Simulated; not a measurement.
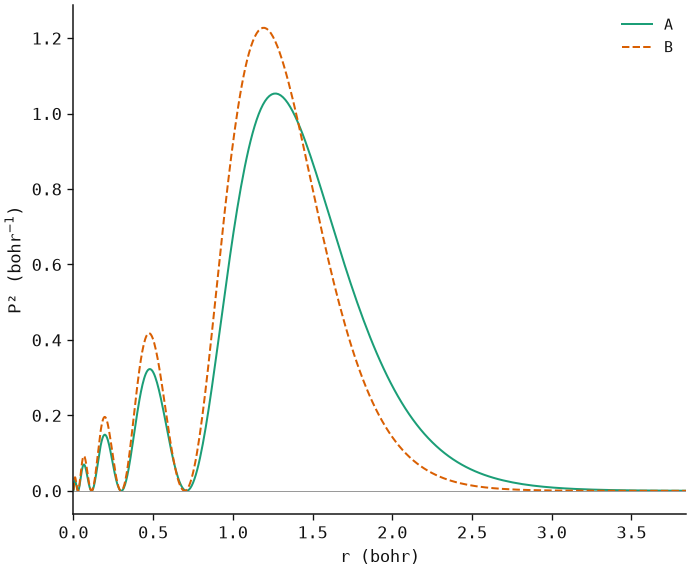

Two charge states of neodymium were computed: Nd¹¹⁺ in [Kr] 4d10 5s1 5p2 (high spin); Nd⁴⁺ in [Xe] 4f1 5d1 (high spin). The calculation used the in-house radial solver at this level: scalar-relativistic Kohn-Sham, PBE, spin-polarised, spherical densities, finite nucleus.

The plot shows P² of the 5s up orbital in both runs (large components where relativistic).

Assign A and B.

A is Nd⁴⁺ in [Xe] 4f1 5d1 (high spin) (⟨r⟩ = 1.37 bohr, eigenvalue −87.5 eV); B is Nd¹¹⁺ in [Kr] 4d10 5s1 5p2 (high spin) (⟨r⟩ = 1.24 bohr, eigenvalue −202.4 eV). Fewer electrons screen less, so the orbital shrinks.

Timing: of two timed runs behind this, the shorter needed 0.26 s of wall time and the longer 0.42 s, on one thread (processor not recorded).
